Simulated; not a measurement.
# Mg: Eliashberg function

Magnesium (Mg, space group P6₃/mmc, No. 194); a = 3.187 Å and c = 5.130 Å. Computed with PBEsol: phonons by linear response on 3 × 3 × 2 wavevectors.

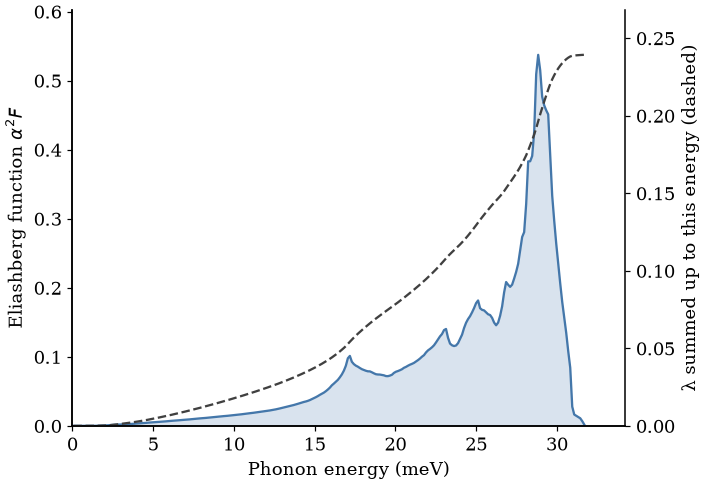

α²F counts the phonons at each energy, weighted by how strongly they scatter electrons at the Fermi level; λ is twice the integral of α²F(ω)/ω. The dashed line ends at λ = 0.24. Phonons under 24.2 meV supply half of it. The logarithmic mean of the phonon energies, weighted by the coupling, is 20.6 meV.

The run (DFPT phonons and electron-phonon coupling, PBEsol, Mg, 2 atoms, k-mesh 12×12×6, cutoff 1034 eV, q-mesh 3×3×2) took 2 min on 16 threads of Arm Neoverse V1, shared host.
